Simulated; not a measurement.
**Zr_Y (+1) in a 36-atom cell of YOF (R-3m)**

Wanted: the geometry of Zr_Y at charge +1 in YOF (R-3m), and the states that it brings. We take a cell of 36 host atoms with 1 Y taken out and 1 Zr put in.

Program: an electronic-structure code. Level of theory: plane-wave PAW DFT, PBEsol and LDA; relaxation and single points of a defect supercell at fixed charge in a uniform background. Results are calculated unless marked as measured.

## (1) The starting structure

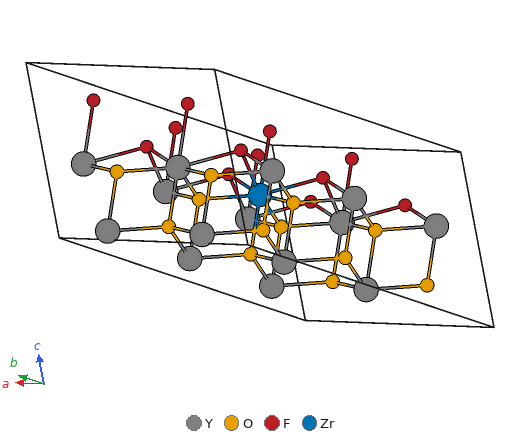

The cell as given, from a free direction (yttrium grey, oxygen orange, fluorine red, zirconium blue). Some periodic images of atoms are drawn too.

The cell holds 36 atoms: 11 Y, 12 O, 12 F and 1 Zr. Cell: a = 7.548 Å, b = 11.323 Å, c = 6.641 Å, α = 73.5°, β = 73.5°, γ = 60.0°. It derives from YOF (space group R-3m). Nearest the centre at fractional (0.629, 0.420, 0.224): Zr25 at 0.00 Å, O28 at 2.25 Å, O10 at 2.25 Å, O22 at 2.25 Å, O27 at 2.25 Å, F11 at 2.42 Å, F23 at 2.42 Å, F5 at 2.42 Å. The cell carries charge +1.

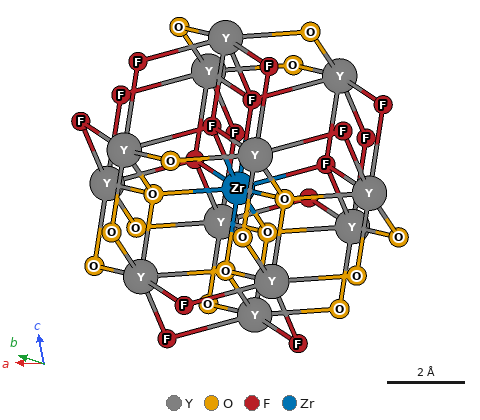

The atoms within 5 Å of the centre.

Structure file:

```xyz
36
Lattice="-3.7742 6.5371 0.0000 -11.3226 0.0000 0.0000 -1.8871 1.0895 6.2730" Properties=species:S:1:pos:R:3 pbc="T T T"
Y    -1.8871    1.0895    1.4039
Y    -5.6613    3.2685    4.8691
O    -3.7742    2.1790    5.4236
O    -3.7742    2.1790    0.8494
F    -5.6613    3.2685    2.4492
F    -1.8871    1.0895    3.8238
Y    -5.6613    1.0895    1.4039
Y    -9.4355    3.2685    4.8691
O    -7.5484    2.1790    5.4236
O    -7.5484    2.1790    0.8494
F    -9.4355    3.2685    2.4492
F    -5.6613    1.0895    3.8238
Y    -9.4355    1.0895    1.4039
Y   -13.2096    3.2685    4.8691
O   -11.3226    2.1790    5.4236
O   -11.3226    2.1790    0.8494
F   -13.2096    3.2685    2.4492
F    -9.4355    1.0895    3.8238
Y    -3.7742    4.3581    1.4039
Y    -7.5484    6.5371    4.8691
O    -5.6613    5.4476    5.4236
O    -5.6613    5.4476    0.8494
F    -7.5484    6.5371    2.4492
F    -3.7742    4.3581    3.8238
Zr   -7.5484    4.3581    1.4039
Y   -11.3226    6.5371    4.8691
O    -9.4355    5.4476    5.4236
O    -9.4355    5.4476    0.8494
F   -11.3226    6.5371    2.4492
F    -7.5484    4.3581    3.8238
Y   -11.3226    4.3581    1.4039
Y   -15.0967    6.5371    4.8691
O   -13.2096    5.4476    5.4236
O   -13.2096    5.4476    0.8494
F   -15.0967    6.5371    2.4492
F   -11.3226    4.3581    3.8238
```

Known beforehand: the electronic dielectric constant, (3.57, 3.57, 3.31), and the static one, (13.25, 13.25, 12.58), computed on the host (DFPT, PBEsol).

The cell's shortest repeat is 6.6 Å.

## (2) Relaxation, PBEsol

Each atom starts 0.05 Å or so off its site in a random direction. Forces are taken at one point at (¼, ¼, ¼). The cell holds 1 electron fewer than the neutral one, with a uniform background that keeps it neutral on the whole.

Input file qp1.relax/input.yaml:

```yaml
crystal:
  lattice:
    - [-3.7741852, 6.53708052, 0.0]
    - [-11.32255559, 0.0, 0.0]
    - [-1.8870926, 1.08951342, 6.27299346]
  atoms:
    - { symbol: "Y", position: [0.12936744, 0.08624496, 0.22379538] }
    - { symbol: "Y", position: [0.37063256, 0.24708838, 0.77620462] }
    - { symbol: O, position: [0.1892345, 0.12615633, 0.86459301] }
    - { symbol: O, position: [0.3107655, 0.207177, 0.13540699] }
    - { symbol: F, position: [0.43492758, 0.28995172, 0.3904345] }
    - { symbol: F, position: [0.06507242, 0.04338161, 0.6095655] }
    - { symbol: "Y", position: [0.12936744, 0.41957829, 0.22379538] }
    - { symbol: "Y", position: [0.37063256, 0.58042171, 0.77620462] }
    - { symbol: O, position: [0.1892345, 0.45948967, 0.86459301] }
    - { symbol: O, position: [0.3107655, 0.54051033, 0.13540699] }
    - { symbol: F, position: [0.43492758, 0.62328506, 0.3904345] }
    - { symbol: F, position: [0.06507242, 0.37671494, 0.6095655] }
    - { symbol: "Y", position: [0.12936744, 0.75291162, 0.22379538] }
    - { symbol: "Y", position: [0.37063256, 0.91375504, 0.77620462] }
    - { symbol: O, position: [0.1892345, 0.792823, 0.86459301] }
    - { symbol: O, position: [0.3107655, 0.87384367, 0.13540699] }
    - { symbol: F, position: [0.43492758, 0.95661839, 0.3904345] }
    - { symbol: F, position: [0.06507242, 0.71004828, 0.6095655] }
    - { symbol: "Y", position: [0.62936744, 0.08624496, 0.22379538] }
    - { symbol: "Y", position: [0.87063256, 0.24708838, 0.77620462] }
    - { symbol: O, position: [0.6892345, 0.12615633, 0.86459301] }
    - { symbol: O, position: [0.8107655, 0.207177, 0.13540699] }
    - { symbol: F, position: [0.93492758, 0.28995172, 0.3904345] }
    - { symbol: F, position: [0.56507242, 0.04338161, 0.6095655] }
    - { symbol: Zr, position: [0.62936744, 0.41957829, 0.22379538] }
    - { symbol: "Y", position: [0.87063256, 0.58042171, 0.77620462] }
    - { symbol: O, position: [0.6892345, 0.45948967, 0.86459301] }
    - { symbol: O, position: [0.8107655, 0.54051033, 0.13540699] }
    - { symbol: F, position: [0.93492758, 0.62328506, 0.3904345] }
    - { symbol: F, position: [0.56507242, 0.37671494, 0.6095655] }
    - { symbol: "Y", position: [0.62936744, 0.75291162, 0.22379538] }
    - { symbol: "Y", position: [0.87063256, 0.91375504, 0.77620462] }
    - { symbol: O, position: [0.6892345, 0.792823, 0.86459301] }
    - { symbol: O, position: [0.8107655, 0.87384367, 0.13540699] }
    - { symbol: F, position: [0.93492758, 0.95661839, 0.3904345] }
    - { symbol: F, position: [0.56507242, 0.71004828, 0.6095655] }
  host:
    repeats: [2, 3, 1]
    atoms:
      - { symbol: "Y", position: [0.25873487, 0.25873487, 0.22379538] }
      - { symbol: "Y", position: [0.74126513, 0.74126513, 0.77620462] }
      - { symbol: O, position: [0.378469, 0.378469, 0.86459301] }
      - { symbol: O, position: [0.621531, 0.621531, 0.13540699] }
      - { symbol: F, position: [0.86985517, 0.86985517, 0.3904345] }
      - { symbol: F, position: [0.13014483, 0.13014483, 0.6095655] }
total_charge: 1
basis:
  ecutwfc: 420
  xc_grid: 2
hamiltonian:
  xc: pbesol
kpoints:
  mp_grid: { grid: [1, 1, 1], shift: [0.25, 0.25, 0.25] }
scf:
  occupations: { method: fixed }
  max_iter: 100
output:
  forces: true
  charged_corrections:
    epsilon: [3.57, 3.57, 3.31]
    static_epsilon: [13.25, 13.25, 12.58]
    defect_position: [0.629214, 0.419476, 0.224714]
relax:
  f_tol: 0.02
  max_steps: 80
  random_displacement: { amplitude: 0.05, seed: 9599 }
checkpoint:
  write: "../qp1.relax.run"
  compress: false
  write_wavefunctions: true
  write_every: 100000
```

Launch:

```
$ dft run input.yaml --threads 2 --pin off --max-ram 3768MiB --backend cpu --events-out ev --progress --plain --runs-dir out
```

Numbers of over 12 decimals in the logs are rounded to 6 here.

The program printed:

```text
[... repeated set-up lines and file paths are left out, and long positions are rounded to six places ...]
Engine: dft, aarch64-unknown-linux-gnu
Pseudopotentials: kind: paw
Pseudopotential: Y, paw, valence charge 11, recommended cutoff 420 eV (normal), Y.paw
Pseudopotential: O, paw, valence charge 6, recommended cutoff 420 eV (normal), O.paw
Pseudopotential: F, paw, valence charge 7, recommended cutoff 420 eV (normal), F.paw
Pseudopotential: Zr, paw, valence charge 12, recommended cutoff 420 eV (normal), Zr.paw
Functional definition: PBEsol
  exchange = pbesol_x
  correlation = pbesol_c
Crystal: 36 atoms, lattice volume = 464.305 Å³
Basis set: ecut = 420 eV, 9063 PW (Γ), exchange–correlation on 108×160×90 points (8 copies of the dense FFT grid, shifted against one another)
Bands: 180, of which v1, the nominal top of the filled ones, is band 144 counted from 1 (143 counted from 0)
Symmetry: 1 space group operations
k-points: 1
Non-local potential: Y, projectors of the file, l = 0: 3, l = 1: 2, l = 2: 2, l = 3: 1
Non-local potential: O, projectors of the file, l = 0: 2, l = 1: 2, l = 2: 1
Non-local potential: F, projectors of the file, l = 0: 2, l = 1: 2, l = 2: 1
Non-local potential: Zr, projectors of the file, l = 0: 3, l = 1: 2, l = 2: 2, l = 3: 2
PAW form: soft (Blöchl's): semilocal exchange-correlation on the pseudo side does not see the compensation charge
PAW frozen core: Y, regenerated for the run's functional, and the local potential with it (the file was generated under x = pbe(κ = 0.804, μ = 0.219515), c = pbe(β = 0.066725))
PAW frozen core: O, regenerated for the run's functional, and the local potential with it (the file was generated under x = pbe(κ = 0.804, μ = 0.219515), c = pbe(β = 0.066725))
PAW frozen core: F, regenerated for the run's functional, and the local potential with it (the file was generated under x = pbe(κ = 0.804, μ = 0.219515), c = pbe(β = 0.066725))
PAW frozen core: Zr, regenerated for the run's functional, and the local potential with it (the file was generated under x = pbe(κ = 0.804, μ = 0.219515), c = pbe(β = 0.066725))
PAW one-centre angular grid: Y, 590 points (default); XC on 64 Gauss nodes
PAW one-centre angular grid: O, 110 points (default); XC on 64 Gauss nodes
PAW one-centre angular grid: F, 110 points (default); XC on 64 Gauss nodes
PAW one-centre angular grid: Zr, 590 points (default); XC on 64 Gauss nodes
Initial density: superposition of atomic densities (neutral atoms scaled as one to the charged cell's electrons: chi_scale 0, normalization atom), corrected by the library's trained network
Initial wavefunctions: pseudopotential atomic-orbital guess
Functional: x = pbesol(κ = 0.804, μ = 0.123457), c = pbesol(β = 0.046)
SCF iter   1: F=—  HF=-62296.637066 eV  |F-HF|=—  |Δ(HF+E_count)|=         —  Δρ=1.01e-2  dr2=4.41e-1  ethr=1.77e-3  ⟨swp⟩=4.0  Hψ=562  notcnv=0  defer=34
preconditioner: auto → Resta (q_TF=auto, 2.520 Å⁻¹)  ε∞=3.8  [insulator: Δε(μ)=3.567 eV  Ē_g=16.814 eV  n_scr=122 (ndim 8)  ℏωp=28.0 eV  f_vac=0.050  ε∞_Penn≈3.8]
SCF iter   2: F=—  HF=-62296.538245 eV  |F-HF|=—  |Δ(HF+E_count)|=   9.88e-2  Δρ=3.41e-3  dr2=4.15e-2  ethr=1.53e-4  ⟨swp⟩=2.0  Hψ=278  notcnv=0  defer=34
SCF iter   3: F=—  HF=-62296.530744 eV  |F-HF|=—  |Δ(HF+E_count)|=   7.50e-3  Δρ=1.17e-3  dr2=6.71e-3  ethr=1.44e-5  ⟨swp⟩=3.0  Hψ=236  notcnv=0  defer=34
SCF iter   4: F=—  HF=-62296.530174 eV  |F-HF|=—  |Δ(HF+E_count)|=   5.71e-4  Δρ=5.63e-4  dr2=1.22e-3  ethr=2.33e-6  ⟨swp⟩=2.0  Hψ=325  notcnv=0  defer=34
SCF iter   5: F=—  HF=-62296.530081 eV  |F-HF|=—  |Δ(HF+E_count)|=   9.29e-5  Δρ=1.62e-4  dr2=1.33e-4  ethr=4.23e-7  ⟨swp⟩=2.0  Hψ=226  notcnv=0  defer=34
SCF iter   6: F=—  HF=-62296.530102 eV  |F-HF|=—  |Δ(HF+E_count)|=   2.12e-5  Δρ=7.40e-5  dr2=2.47e-5  ethr=4.60e-8  ⟨swp⟩=2.0  Hψ=232  notcnv=0  defer=34
SCF iter   7: F=-62296.530108 eV  HF=-62296.530107 eV  |F-HF|=1.39e-6  |Δ(HF+E_count)|=   5.10e-6  Δρ=3.52e-5  dr2=5.73e-6  ethr=3.47e-9  ⟨swp⟩=4.0  Hψ=553  notcnv=0
SCF 1 converged in 7 iterations: F = -62296.530108 eV  dr2 = 5.73e-6
  greatest PAW one-centre occupation: 0.996 electrons in one spin orbital (limit 2), on the Zr atom at site 24 (counted from 0), in its partial waves of l = 0
relax step   1: F+E_penalty+E_count = -62296.53010833 eV  Δ(F+E_penalty+E_count) = +0.000e0 eV  max|allowed force component| = 2.180e0 eV/Å  Δτ_max = 0.0000 Å  (7 SCF iters, dr2 threshold 1.00e-5 eV, accepted)
[... the SCF cycles and remarks between the steps are left out from here to the last step ...]
relax step   2: F+E_penalty+E_count = -62297.45623029 eV  Δ(F+E_penalty+E_count) = -9.261e-1 eV  max|allowed force component| = 9.311e-1 eV/Å  Δτ_max = 0.1961 Å  (7 SCF iters, dr2 threshold 1.00e-4 eV, accepted)
relax step   3: F+E_penalty+E_count = -62297.72204643 eV  Δ(F+E_penalty+E_count) = -2.658e-1 eV  max|allowed force component| = 3.376e-1 eV/Å  Δτ_max = 0.1152 Å  (6 SCF iters, dr2 threshold 5.42e-5 eV, accepted)
relax step   4: F+E_penalty+E_count = -62297.74010666 eV  Δ(F+E_penalty+E_count) = -1.806e-2 eV  max|allowed force component| = 8.962e-2 eV/Å  Δτ_max = 0.0235 Å  (5 SCF iters, dr2 threshold 1.50e-5 eV, accepted)
relax step   5: F+E_penalty+E_count = -62297.74448517 eV  Δ(F+E_penalty+E_count) = -4.379e-3 eV  max|allowed force component| = 6.464e-2 eV/Å  Δτ_max = 0.0184 Å  (6 SCF iters, dr2 threshold 5.66e-7 eV, accepted)
relax step   6: F+E_penalty+E_count = -62297.74614004 eV  Δ(F+E_penalty+E_count) = -1.655e-3 eV  max|allowed force component| = 4.434e-2 eV/Å  Δτ_max = 0.0144 Å  (7 SCF iters, accepted)
relax step   7: F+E_penalty+E_count = -62297.74738314 eV  Δ(F+E_penalty+E_count) = -1.243e-3 eV  max|allowed force component| = 2.265e-2 eV/Å  Δτ_max = 0.0234 Å  (6 SCF iters, dr2 threshold 9.25e-7 eV, accepted)
SCF iter   1: F=—  HF=-62297.747578 eV  |F-HF|=—  |Δ(HF+E_count)|=         —  Δρ=4.60e-4  dr2=5.03e-4  ethr=1.98e-6  ⟨swp⟩=4.0  Hψ=371  notcnv=0  defer=34
SCF iter   2: F=—  HF=-62297.747445 eV  |F-HF|=—  |Δ(HF+E_count)|=   1.33e-4  Δρ=2.17e-4  dr2=1.03e-4  ethr=1.75e-7  ⟨swp⟩=2.0  Hψ=228  notcnv=0  defer=30
SCF iter   3: F=—  HF=-62297.747404 eV  |F-HF|=—  |Δ(HF+E_count)|=   4.12e-5  Δρ=7.60e-5  dr2=2.02e-5  ethr=3.57e-8  ⟨swp⟩=2.0  Hψ=282  notcnv=0  defer=30
SCF iter   4: F=—  HF=-62297.747528 eV  |F-HF|=—  |Δ(HF+E_count)|=   1.24e-4  Δρ=2.14e-5  dr2=9.41e-7  ethr=7.00e-9  ⟨swp⟩=2.0  Hψ=282  notcnv=0  defer=30
SCF iter   5: F=—  HF=-62297.747528 eV  |F-HF|=—  |Δ(HF+E_count)|=   2.68e-7  Δρ=7.79e-6  dr2=2.11e-7  ethr=3.27e-10  ⟨swp⟩=2.0  Hψ=294  notcnv=0  defer=30
SCF iter   6: F=-62297.747528 eV  HF=-62297.747528 eV  |F-HF|=1.61e-9  |Δ(HF+E_count)|=   2.77e-8  Δρ=2.45e-6  dr2=2.28e-8  ethr=3.47e-11  ⟨swp⟩=4.0  Hψ=544  notcnv=0
SCF 8 converged in 6 iterations: F = -62297.747528 eV  dr2 = 2.28e-8
relax step   8: F+E_penalty+E_count = -62297.74752809 eV  Δ(F+E_penalty+E_count) = -1.450e-4 eV  max|allowed force component| = 4.605e-3 eV/Å  Δτ_max = 0.0086 Å  (6 SCF iters, accepted)
NSCF: frozen V_eff on 1 k-points
the band table was solved once a step of the walk had ended and its energy, with any forces and stress, was formed, with the checks that follow a solve (825 applications of the Hamiltonian). They found nothing against the state; [...]
SCF converged after 6 iterations
Free energy (F): -62297.747528 eV
Harris-Foulkes:  -62297.747528 eV  (|F-HF|=1.61e-9)
Internal energy: -62297.747528 eV  (E = F + TS)
E sigma→0 (E₀):  -62297.747528 eV
Fermi energy:    8.224286 eV
--- Per-component energies (eV) ---
  E_band       = -1254.239956
  E_kinetic    = 8274.086941
  E_local      = -16429.570407  (includes V_loc(G=0)·N_el)
  E_nonlocal   = 2100.993762
  E_hartree    = 5715.895652
  E_xc         = -3886.275836
  E_vxc        = -4734.760561  (∫ρ·V_xc dr)
  E_paw        = -37557.177921  (= ΣΔE_a)
  E_vpaw       = -1896.836166  (= ΣTr[D̂ρ^β])
  E_aug_tail   = 0.053967  (compensation charges beyond the density's cutoff)
  E_ewald      = -20518.488673
  E_core_change = 2.734987  (= ΣΔE_core)
  E_smearing   = -0.000000  (= −TS)
  E_closure    = -0.000000  (closes the sum)
  E_deformation_potential = 18.570605  (in the stress; not in F)
  Σ components = -62297.747528   (vs F -62297.747528, Δ=0.00e0)
--- Forces (eV/Å), atoms counted from 1 ---
  atom   1  Y     -0.00015909     0.00201853     0.00075486
  atom   2  Y      0.00038574    -0.00088265    -0.00070788
  atom   3  O     -0.00109240     0.00059503    -0.00008352
  atom   4  O      0.00233004    -0.00070163     0.00034964
  atom   5  F     -0.00080734     0.00053041     0.00125175
  atom   6  F      0.00077897    -0.00041270     0.00079106
  atom   7  Y      0.00070353     0.00131869     0.00147565
  atom   8  Y      0.00131845     0.00302060     0.00002259
  atom   9  O     -0.00240003     0.00180802    -0.00006870
  atom  10  O      0.00181825    -0.00105828    -0.00131996
  atom  11  F      0.00035701     0.00094005     0.00068734
  atom  12  F      0.00013498    -0.00013443    -0.00051854
  atom  13  Y     -0.00162001    -0.00063838     0.00091645
  atom  14  Y     -0.00035395     0.00077059     0.00008212
  atom  15  O      0.00018607     0.00101831    -0.00048355
  atom  16  O      0.00025300    -0.00133116    -0.00033980
  atom  17  F     -0.00044180     0.00068740    -0.00053176
  atom  18  F      0.00033752    -0.00085973     0.00101911
  atom  19  Y      0.00197677    -0.00058399     0.00138629
  atom  20  Y     -0.00096604    -0.00235791    -0.00070902
  atom  21  O     -0.00113079     0.00181860     0.00004296
  atom  22  O      0.00132911    -0.00101347    -0.00104422
  atom  23  F     -0.00063050    -0.00116991    -0.00069425
  atom  24  F      0.00050166     0.00036764    -0.00013048
  atom  25  Zr    -0.00192457     0.00190367     0.00149644
  atom  26  Y      0.00001932    -0.00214300    -0.00113824
  atom  27  O     -0.00136980     0.00072471     0.00460571
  atom  28  O      0.00187093    -0.00067762    -0.00186007
  atom  29  F      0.00004577    -0.00068745     0.00013379
  atom  30  F      0.00011849    -0.00236347    -0.00187954
  atom  31  Y     -0.00313924    -0.00058324    -0.00052739
  atom  32  Y      0.00104366    -0.00089648    -0.00051279
  atom  33  O     -0.00139383     0.00198791    -0.00001573
  atom  34  O      0.00112375    -0.00105369     0.00005889
  atom  35  F      0.00022268     0.00007181    -0.00096556
  atom  36  F      0.00056159    -0.00003490    -0.00150993
  max |Σ_I F_I| component: 3.37e-5 eV/Å
--- Charged-cell corrections in eV (Makov–Payne, q = +1.000 e, ε = [13.250, 13.250, 12.580]) ---
  F (periodic)     = -62297.747528  (uncorrected; the corrections below are reported, never added to it)
  E_corr1          = +0.195593  (monopole, q²α_M/2ε̄L, of the cell on which ε is isotropic)
  F Makov-Payne    = -62297.551935  (F + E_corr1; no measured alignment; for a localised charge, not one spread in a band: unchecked)
  no potential alignment in this run, which stands beside a crystal: run the host's input off dft write-host-input, and read the two finished runs by dft place-levels (neither reads a slab, a wire or a sheet, whose cell leaves a vacuum)
--- Band table (eV) ---
  k-point 0: bands = ["-38.9910", "-31.2036", "-31.1777", "-31.1421", [... 172 left out ...] "16.2408", "16.3511", "16.4926", "16.5682"]
--- Relaxed structure (8 steps of the walk, 8 accepted, 0 SCFs on fresh bases) ---
  F+E_penalty+E_count = -62297.74752809 eV   max|allowed force component| = 4.605e-3 eV/Å
  atoms:
    - { symbol: Y, position: [0.130375, 0.086506, 0.225911] }
    - { symbol: Y, position: [0.371708, 0.247075, 0.776844] }
    - { symbol: O, position: [0.185029, 0.126536, 0.868110] }
    - { symbol: O, position: [0.311663, 0.206740, 0.136121] }
    - { symbol: F, position: [0.435037, 0.291656, 0.389704] }
    - { symbol: F, position: [0.066286, 0.041838, 0.611540] }
    - { symbol: Y, position: [0.133469, 0.415132, 0.227304] }
    - { symbol: Y, position: [0.371148, 0.580941, 0.768738] }
    - { symbol: O, position: [0.187449, 0.462203, 0.870588] }
    - { symbol: O, position: [0.334714, 0.531721, 0.139239] }
    - { symbol: F, position: [0.438127, 0.620824, 0.388128] }
    - { symbol: F, position: [0.064457, 0.377602, 0.612495] }
    - { symbol: Y, position: [0.130776, 0.753711, 0.223698] }
    - { symbol: Y, position: [0.371303, 0.913015, 0.777954] }
    - { symbol: O, position: [0.191542, 0.788596, 0.865984] }
    - { symbol: O, position: [0.311386, 0.873943, 0.136262] }
    - { symbol: F, position: [0.435668, 0.956476, 0.390781] }
    - { symbol: F, position: [0.064263, 0.710081, 0.604660] }
    - { symbol: Y, position: [0.628220, 0.086115, 0.227166] }
    - { symbol: Y, position: [0.872930, 0.246010, 0.770286] }
    - { symbol: O, position: [0.690801, 0.127586, 0.868810] }
    - { symbol: O, position: [0.798607, 0.222820, 0.141162] }
    - { symbol: F, position: [0.934574, 0.291192, 0.390641] }
    - { symbol: F, position: [0.564555, 0.043060, 0.615100] }
    - { symbol: Zr, position: [0.632842, 0.421875, 0.202432] }
    - { symbol: Y, position: [0.873214, 0.581068, 0.772356] }
    - { symbol: O, position: [0.687805, 0.458068, 0.870541] }
    - { symbol: O, position: [0.800476, 0.530761, 0.138329] }
    - { symbol: F, position: [0.941550, 0.619301, 0.377335] }
    - { symbol: F, position: [0.567814, 0.378213, 0.597328] }
    - { symbol: Y, position: [0.628097, 0.753343, 0.224952] }
    - { symbol: Y, position: [0.870511, 0.913745, 0.778858] }
    - { symbol: O, position: [0.692637, 0.788818, 0.868216] }
    - { symbol: O, position: [0.811032, 0.874189, 0.136516] }
    - { symbol: F, position: [0.933091, 0.961510, 0.384727] }
    - { symbol: F, position: [0.571446, 0.706396, 0.608405] }
```

Wall time 50 s (2 threads of Arm Neoverse V2, shared host); peak memory 0.83 GiB.

(Part 1 of 3 ends here.)

[Logs are printed without paths, hosts, clocks, repeated set-up lines and the standing remarks that a program may print on its own settings, such as how far it seeks lower states.]

[Hosts, paths, dates, database ids (printed as entryN), source tags and the programs' standing remarks are cut or masked in the printed files.]

[A defect's name tells the site on which it was built; relaxed atoms can leave that site.]

[For some hosts the program warned that the k-mesh of the response run may be too coarse for force constants and the static dielectric constant; such warnings are not shown here.]
